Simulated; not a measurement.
System: B3F2, space group P4mm, 5 atoms in the cell.

```
B F
1.0
     2.90291    0.00000    0.00000
     0.00000    2.90291    0.00000
     0.00000    0.00000    6.42725
B F
3 2
Direct
  0.50000 0.00000 0.00197
  0.00000 0.50000 0.00197
  0.00000 0.00000 0.13537
  0.00000 0.00000 0.34848
  0.50000 0.50000 0.78220
```

Computed with an electronic-structure code: DFT PBE, scalar-relativistic, plane waves, PAW, no spin polarisation, 14×14×6 k mesh, Gaussian smearing of 0.1 eV.

Predict the main features of the band structure. The path is Γ–X–M–Γ–Z–R–A–Z|X–R|M–A.

A metal: 1 band crosses the Fermi level along this path. Bands cross the Fermi level on Γ–X, X–M, M–Γ, Z–R, R–A and A–Z, and not on Γ–Z, X–R and M–A. At X the nearest levels lie 1.35 eV below and 1.26 eV above the Fermi level.

The structure is an invented one, so it need not be a known or stable phase. The electron count is odd and the run has no spin polarisation, so a magnetic state may lie lower.

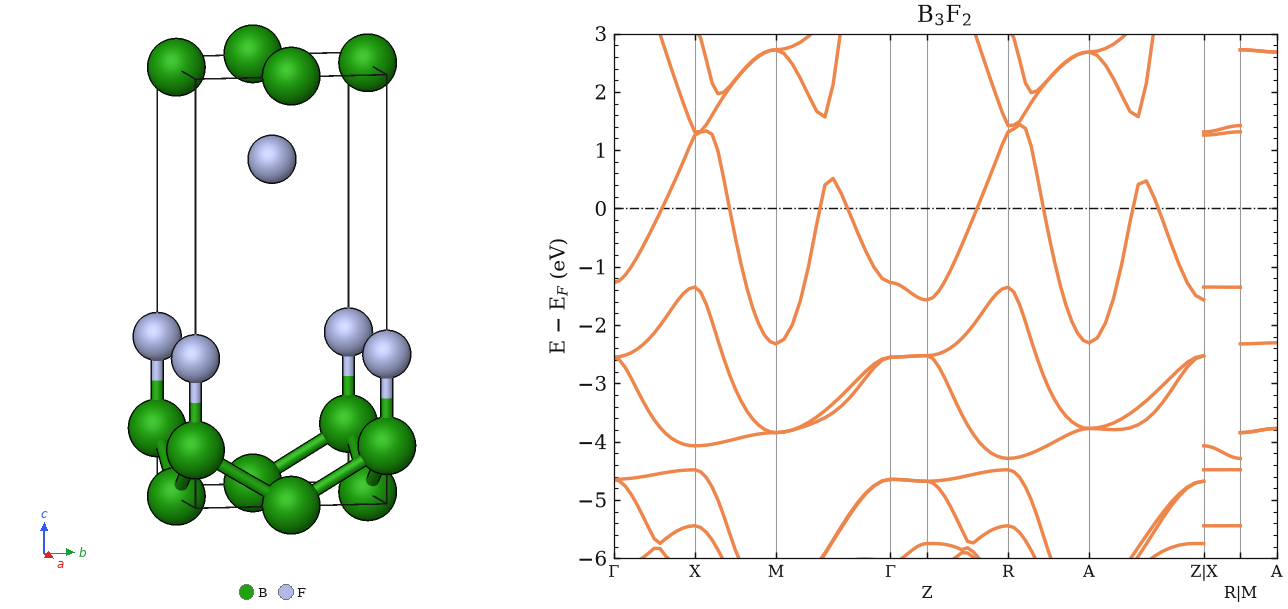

Band structure, beside the structure. Energies are counted from the Fermi level.

The PBE single point behind this (5 atoms in its input) took 88 s (wall time) on one thread of Intel Xeon Platinum 8488C (Sapphire Rapids), with a peak memory of 0.5 GiB. The host was shared with other jobs. The program was a development build.
